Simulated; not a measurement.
Run report: C$_{2}$H$_{6}$FNSi, molecular dynamics (part 1 of 2)

The run: molecular dynamics of C$_{2}$H$_{6}$FNSi, SMILES C=N[SiH](C)F. Method and program: RKS r2SCAN/6-31G*.

The geometry comes from this level: PBE0-D4/def2-TZVP. Figures and captions count atoms from 1; the log counts them from 0 in places.

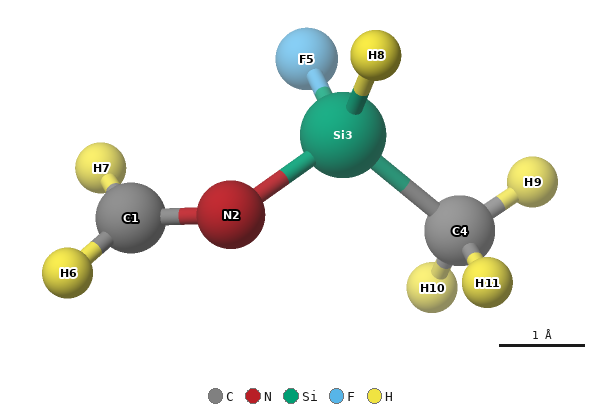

*The structure as given in the input (ball-and-stick view, seen on its broad side; atoms are numbered from 1 in the order of the input).*

Bond lengths as drawn: C–H 1.09 to 1.10 Å, C–N 1.26 Å, C–Si 1.85 Å, F–Si 1.61 Å, H–Si 1.48 Å and N–Si 1.72 Å.

Summary

- outcome: finished
- mean temperature over the second half: 182 K
- trajectory: 20 steps, 20 fs
- ensemble: nvt_nose_hoover
- temperature in the input: 300 K
- time step: 1 fs
- potential energy (last step): −14253.2311 eV
- SCF solution under orbital rotations (last step): stable
- largest force (length of the vector) (last step): 2.183 eV/Å
- dipole moment (last step): 0.81 D
- hardware: 4 threads of Arm Neoverse V2, 23 GiB of memory available, shared host
- wall time: 36 s (CPU time 2.2 min)
- peak memory: 0.15 GiB

So short a trajectory is not equilibrated. The temperature stays far from the 300 K of the thermostat over the second half: the run isn't equilibrated.

Input
```yaml
crystal:
  periodic: [false, false, false]
  atoms:
    - {symbol: C, position_ang: [-0.160716, 2.085961, 0.713015]}
    - {symbol: N, position_ang: [-0.400056, 0.860154, 0.854471]}
    - {symbol: Si, position_ang: [0.533915, -0.473290, 0.286229]}
    - {symbol: C, position_ang: [-0.496024, -1.503096, -0.852449]}
    - {symbol: F, position_ang: [1.843877, 0.017082, -0.507995]}
    - {symbol: H, position_ang: [-0.845972, 2.834981, 1.127524]}
    - {symbol: H, position_ang: [0.717628, 2.485268, 0.185340]}
    - {symbol: H, position_ang: [1.006549, -1.214613, 1.477848]}
    - {symbol: H, position_ang: [0.070737, -2.364878, -1.211959]}
    - {symbol: H, position_ang: [-0.818408, -0.918395, -1.717250]}
    - {symbol: H, position_ang: [-1.386229, -1.866074, -0.334173]}
basis:
  gaussian: {orbitals: "6-31G*"}
hamiltonian: {xc: {name: r2SCAN}}
md: {timestep: 1 fs, n_steps: 20, ensemble: nvt_nose_hoover, temperature: 300, initial_velocities: maxwell_boltzmann, seed: 94}
```

Run as:
```bash
dft run in.yaml --threads 4 --pin off --events-out ev --progress --plain --max-ram 10444MiB
```

The program's output
```
Functional definition: r2SCAN
  name "r2SCAN"
  cite "Furness, Kaplan, Ning, Perdew & Sun, J. Phys. Chem. Lett. 11, 8208 (2020) doi:10.1021/acs.jpclett.0c02405"
  cite "Furness, Kaplan, Ning, Perdew & Sun, J. Phys. Chem. Lett. 11, 9248 (2020) doi:10.1021/acs.jpclett.0c03077"
  parent r2scan
  parameter k0 = 0.174
  parameter k1 = 0.065
  parameter a1 = 4.9479
  exchange = r2scan_x(k0 = k0, k1 = k1, a1 = a1)
  correlation = r2scan_c
1108 factors; their error is unknown
mean field evaluation 1: about -14244.2279 eV, gradient 6.7e1 eV
mean field evaluation 2: about -14230.5500 eV, gradient 9.8e1 eV
mean field evaluation 4: about -14253.4513 eV, gradient 4.7e0 eV
mean field evaluation 8: about -14253.5002 eV, gradient 1.5e-1 eV
mean field evaluation 16: about -14253.4164 eV, gradient 4.5e-4 eV
mean field -14253.41642822 eV, -523.8033924243 hartree, gradient 8.8e-5 eV, S^2 0.000000; 0 other end points of the search recorded, 0 dependent functions left out
the calculation of the forces begins
reference -14253.41643740 eV, -523.8033927619 hartree; 24, 24 occupied and 67, 67 virtual orbitals, 1108 factors
md step     0: t =     0.00 fs  T =   300.0 K  F+E_penalty+E_count = -14253.41642822 eV  E_kin = 0.349002 eV  conserved = -14253.06742622 eV  (28 SCF iters)
these checks for a lower state are left out or cut short: starts, cluster_reference, orbital_swaps, neighbouring_geometries, increment
1108 factors; their error is unknown
mean field -14253.37815579 eV, -523.8019859386 hartree, gradient 2.3e-5 eV, S^2 0.000000; 0 other end points of the search recorded, 0 dependent functions left out
[... from here on the field's lines of each further geometry are left out, up to the last ...]
md step     1: t =     1.00 fs  T =   270.1 K  F+E_penalty+E_count = -14253.37815579 eV  E_kin = 0.314192 eV  conserved = -14253.06396426 eV  (31 SCF iters)
md step     2: t =     2.00 fs  T =   193.5 K  F+E_penalty+E_count = -14253.28351577 eV  E_kin = 0.225115 eV  conserved = -14253.05840797 eV  (30 SCF iters)
md step     3: t =     3.00 fs  T =   137.1 K  F+E_penalty+E_count = -14253.21521377 eV  E_kin = 0.159451 eV  conserved = -14253.05578802 eV  (31 SCF iters)
md step     4: t =     4.00 fs  T =   134.8 K  F+E_penalty+E_count = -14253.21414533 eV  E_kin = 0.156788 eV  conserved = -14253.05741425 eV  (32 SCF iters)
md step     5: t =     5.00 fs  T =   166.6 K  F+E_penalty+E_count = -14253.25554378 eV  E_kin = 0.193822 eV  conserved = -14253.06183247 eV  (31 SCF iters)
md step     6: t =     6.00 fs  T =   179.2 K  F+E_penalty+E_count = -14253.27331105 eV  E_kin = 0.208417 eV  conserved = -14253.06508467 eV  (32 SCF iters)
md step     7: t =     7.00 fs  T =   140.7 K  F+E_penalty+E_count = -14253.22525054 eV  E_kin = 0.163733 eV  conserved = -14253.06179803 eV  (32 SCF iters)
md step     8: t =     8.00 fs  T =    96.4 K  F+E_penalty+E_count = -14253.16626718 eV  E_kin = 0.112115 eV  conserved = -14253.05451370 eV  (31 SCF iters)
md step     9: t =     9.00 fs  T =   122.8 K  F+E_penalty+E_count = -14253.19824824 eV  E_kin = 0.142851 eV  conserved = -14253.05585030 eV  (32 SCF iters)
md step    10: t =    10.00 fs  T =   204.9 K  F+E_penalty+E_count = -14253.30192948 eV  E_kin = 0.238366 eV  conserved = -14253.06417725 eV  (32 SCF iters)
md step    11: t =    11.00 fs  T =   251.1 K  F+E_penalty+E_count = -14253.35817842 eV  E_kin = 0.292168 eV  conserved = -14253.06686374 eV  (32 SCF iters)
md step    12: t =    12.00 fs  T =   222.5 K  F+E_penalty+E_count = -14253.32038226 eV  E_kin = 0.258788 eV  conserved = -14253.06270693 eV  (31 SCF iters)
md step    13: t =    13.00 fs  T =   162.2 K  F+E_penalty+E_count = -14253.24503837 eV  E_kin = 0.188734 eV  conserved = -14253.05763914 eV  (32 SCF iters)
md step    14: t =    14.00 fs  T =   132.3 K  F+E_penalty+E_count = -14253.20823546 eV  E_kin = 0.153879 eV  conserved = -14253.05587704 eV  (31 SCF iters)
md step    15: t =    15.00 fs  T =   155.7 K  F+E_penalty+E_count = -14253.23762904 eV  E_kin = 0.181139 eV  conserved = -14253.05821211 eV  (32 SCF iters)
md step    16: t =    16.00 fs  T =   203.1 K  F+E_penalty+E_count = -14253.29724101 eV  E_kin = 0.236266 eV  conserved = -14253.06296684 eV  (31 SCF iters)
md step    17: t =    17.00 fs  T =   217.4 K  F+E_penalty+E_count = -14253.31638961 eV  E_kin = 0.252958 eV  conserved = -14253.06575670 eV  (31 SCF iters)
md step    18: t =    18.00 fs  T =   173.5 K  F+E_penalty+E_count = -14253.26059803 eV  E_kin = 0.201892 eV  conserved = -14253.06135491 eV  (31 SCF iters)
md step    19: t =    19.00 fs  T =   127.4 K  F+E_penalty+E_count = -14253.19961205 eV  E_kin = 0.148212 eV  conserved = -14253.05431291 eV  (30 SCF iters)
the calculation of the forces begins
reference -14253.23108894 eV, -523.7965813315 hartree; 24, 24 occupied and 67, 67 virtual orbitals, 1108 factors
1108 factors; their error is unknown
mean field evaluation 192: about -14253.2309 eV, gradient 2.7e-1 eV
mean field -14253.23107983 eV, -523.7965809966 hartree, gradient 3.1e-5 eV, S^2 0.000000; 1 other end points of the search recorded, 0 dependent functions left out
the calculation of the forces begins
reference -14253.23108894 eV, -523.7965813315 hartree; 24, 24 occupied and 67, 67 virtual orbitals, 1108 factors
md step    20: t =    20.00 fs  T =   152.4 K  F+E_penalty+E_count = -14253.23107983 eV  E_kin = 0.177235 eV  conserved = -14253.05702182 eV  (30 SCF iters)
```

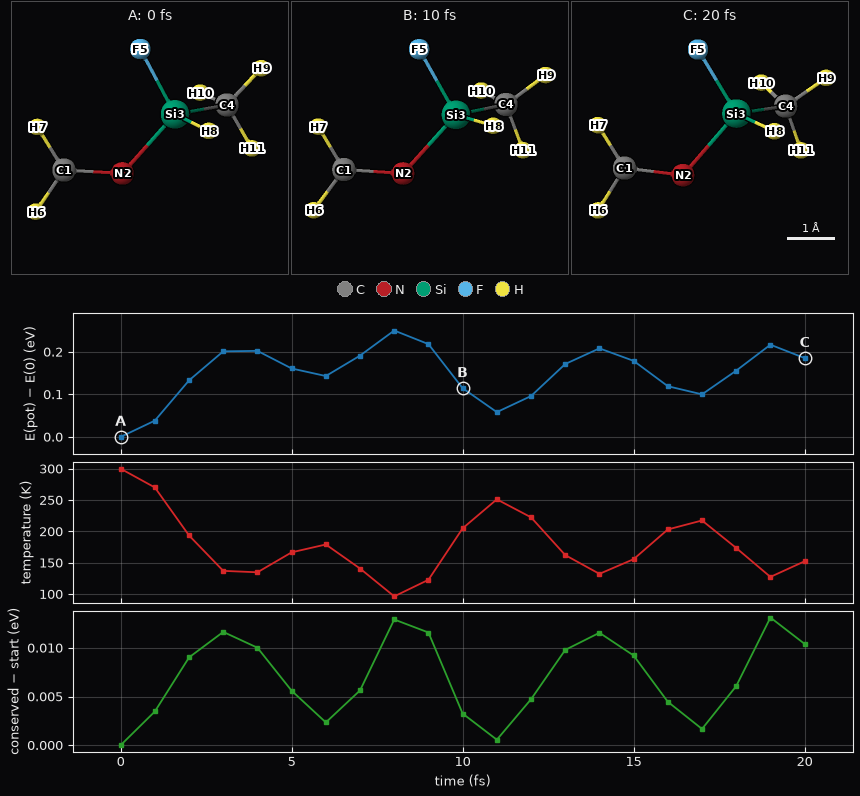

*Frames of the molecular dynamics (ball-and-stick, seen at a tilt) above the curves, on which the letters mark them.*

The trajectory kept here has 21 frames over 20 fs. The temperature starts at 300 K, ranges from 96 to 300 K and averages 182 K over the second half. The potential energy ends 0.185 eV above its first value. The conserved quantity stays within 0.013 eV. After an unweighted best fit of the last frame on the first, the root-mean-square displacement is 0.14 Å, and H11 has moved furthest (0.23 Å).

```
Total energy: -14253.23108894 eV, -523.7965813315 hartree
Atom 0 at    -0.157216     2.070107     0.651299 Å, force    -1.440850     0.119703     0.523192 eV/Å
Atom 1 at    -0.398072     0.851479     0.912020 Å, force     0.589159    -0.777653    -0.353605 eV/Å
Atom 2 at     0.560006    -0.507530     0.299276 Å, force    -0.680924     0.473838     0.217098 eV/Å
Atom 3 at    -0.538816    -1.469216    -0.868201 Å, force     1.777538    -0.185541     1.177593 eV/Å
Atom 4 at     1.842309     0.065839    -0.505288 Å, force     0.166202    -0.165246     0.063514 eV/Å
Atom 5 at    -0.932415     2.793920     0.999800 Å, force     0.636939     0.061202    -0.154607 eV/Å
Atom 6 at     0.676403     2.474479     0.080502 Å, force     0.456918     0.060177    -0.216126 eV/Å
Atom 7 at     0.959449    -1.329864     1.477339 Å, force     0.166787     0.141817    -0.126219 eV/Å
Atom 8 at    -0.135264    -2.434563    -1.104284 Å, force     0.448157    -0.860116     0.058442 eV/Å
Atom 9 at    -0.600933    -0.988780    -1.790818 Å, force    -0.485375     1.221136    -1.743627 eV/Å
Atom 10 at    -1.479712    -1.618110    -0.426348 Å, force    -1.634551    -0.089316     0.554343 eV/Å
Dipole moment:    -0.073239     0.023206    -0.148997 e Å
```

Trajectory as extended XYZ (Å, eV, eV/Å), 21 frames, from step=0 to step=20
```
11
Properties=species:S:1:pos:R:3:forces:R:3 step=0 time_fs=0.0 energy=-14253.41643 temperature=300.0
C    -0.1607    2.0860    0.7130    0.1576   0.5853  -0.0958
N    -0.4001    0.8602    0.8545   -0.3991  -0.6673   0.2362
Si    0.5339   -0.4733    0.2862    0.0201  -0.1639   0.1564
C    -0.4960   -1.5031   -0.8524   -0.0343  -0.0044   0.0580
F     1.8439    0.0171   -0.5080    0.3748   0.1833  -0.2422
H    -0.8460    2.8350    1.1275   -0.0771   0.1256   0.0440
H     0.7176    2.4853    0.1853    0.1399   0.1229  -0.0816
H     1.0065   -1.2146    1.4778   -0.0403  -0.0496   0.0888
H     0.0707   -2.3649   -1.2120    0.0436  -0.1132  -0.0699
H    -0.8184   -0.9184   -1.7172   -0.0554   0.0465  -0.1177
H    -1.3862   -1.8661   -0.3342   -0.1297  -0.0651   0.0238
11
Properties=species:S:1:pos:R:3:forces:R:3 step=1 time_fs=1.0 energy=-14253.37816 temperature=270.1
C    -0.1650    2.0892    0.7103    0.7838  -0.1094  -0.3762
N    -0.3963    0.8548    0.8556   -0.4953   0.0059   0.2796
Si    0.5325   -0.4747    0.2882    0.2667  -0.1711   0.0280
C    -0.4908   -1.5011   -0.8540   -1.1400   0.0486  -0.3554
F     1.8436    0.0193   -0.5080    0.3086   0.1669  -0.1984
H    -0.8315    2.8418    1.1154   -0.4108   0.3141   0.2193
H     0.7286    2.4841    0.1829   -0.1382   0.0147   0.0465
H     1.0205   -1.2281    1.4662   -0.0808  -0.0340   0.1125
H     0.0695   -2.3882   -1.1942   -0.1958   0.2261  -0.0676
H    -0.8431   -0.8948   -1.7393    0.4333  -0.6174   0.6858
H    -1.4178   -1.8468   -0.3236    0.6685   0.1558  -0.3741
11
Properties=species:S:1:pos:R:3:forces:R:3 step=2 time_fs=2.0 energy=-14253.28352 temperature=193.5
C    -0.1687    2.0923    0.7073    1.2266  -0.7052  -0.5417
N    -0.3929    0.8495    0.8568   -0.5840   0.6755   0.3141
Si    0.5312   -0.4763    0.2902    0.5099  -0.1987  -0.0930
C    -0.4864   -1.4991   -0.8558   -1.8829   0.0398  -0.5622
F     1.8435    0.0215   -0.5081    0.2396   0.1486  -0.1515
H    -0.8210    2.8516    1.1053   -0.6170   0.3867   0.3201
H     0.7383    2.4830    0.1810   -0.3657  -0.0699   0.1428
H     1.0337   -1.2419    1.4555   -0.1244  -0.0085   0.1204
H     0.0663   -2.4094   -1.1771   -0.3823   0.5143  -0.0783
H    -0.8637   -0.8770   -1.7548    0.7831  -1.0317   1.1425
H    -1.4431   -1.8261   -0.3166    1.1971   0.2492  -0.6131
11
Properties=species:S:1:pos:R:3:forces:R:3 step=3 time_fs=3.0 energy=-14253.21521 temperature=137.1
C    -0.1714    2.0948    0.7039    1.3617  -1.0723  -0.5246
N    -0.3899    0.8446    0.8583   -0.6609   1.2674   0.3390
Si    0.5300   -0.4778    0.2922    0.7356  -0.2445  -0.2084
C    -0.4836   -1.4970   -0.8581   -2.2317   0.0238  -0.5664
F     1.8434    0.0239   -0.5083    0.1718   0.1299  -0.1035
H    -0.8164    2.8651    1.0983   -0.6238   0.2595   0.3029
H     0.7445    2.4813    0.1803   -0.4882  -0.1111   0.1792
H     1.0457   -1.2559    1.4461   -0.1687   0.0253   0.1163
H     0.0595   -2.4257   -1.1607   -0.4749   0.6831  -0.1151
H    -0.8768   -0.8692   -1.7594    0.9735  -1.1866   1.2523
H    -1.4568   -1.8030   -0.3155    1.4055   0.2254  -0.6716
11
Properties=species:S:1:pos:R:3:forces:R:3 step=4 time_fs=4.0 energy=-14253.21414 temperature=134.8
C    -0.1731    2.0965    0.7000    1.1890  -1.1941  -0.3336
N    -0.3874    0.8406    0.8600   -0.7199   1.7271   0.3532
Si    0.5291   -0.4795    0.2941    0.9303  -0.2981  -0.3199
C    -0.4826   -1.4949   -0.8609   -2.1937   0.0249  -0.3807
F     1.8435    0.0263   -0.5085    0.1087   0.1116  -0.0560
H    -0.8178    2.8811    1.0942   -0.4540  -0.0454   0.1823
H     0.7461    2.4785    0.1815   -0.4819  -0.1021   0.1460
H     1.0561   -1.2695    1.4377   -0.2104   0.0635   0.1064
H     0.0482   -2.4355   -1.1454   -0.4592   0.6969  -0.1787
H    -0.8806   -0.8727   -1.7520    1.0011  -1.0921   1.0348
H    -1.4571   -1.7777   -0.3208    1.2901   0.1077  -0.5539
11
Properties=species:S:1:pos:R:3:forces:R:3 step=5 time_fs=5.0 energy=-14253.25554 temperature=166.6
C    -0.1737    2.0972    0.6959    0.8070  -1.1574  -0.0364
N    -0.3853    0.8378    0.8620   -0.7561   2.0212   0.3558
Si    0.5286   -0.4813    0.2959    1.0834  -0.3439  -0.4278
C    -0.4833   -1.4928   -0.8639   -1.7481   0.0177   0.0034
F     1.8437    0.0287   -0.5087    0.0521   0.0936  -0.0102
H    -0.8235    2.8967    1.0919   -0.2029  -0.4142   0.0178
H     0.7430    2.4747    0.1840   -0.3493  -0.0457   0.0479
H     1.0645   -1.2826    1.4304   -0.2458   0.1012   0.0968
H     0.0324   -2.4385   -1.1319   -0.3414   0.5489  -0.2609
H    -0.8748   -0.8866   -1.7346    0.8537  -0.7379   0.4770
H    -1.4451   -1.7514   -0.3315    0.8473  -0.0834  -0.2633
```
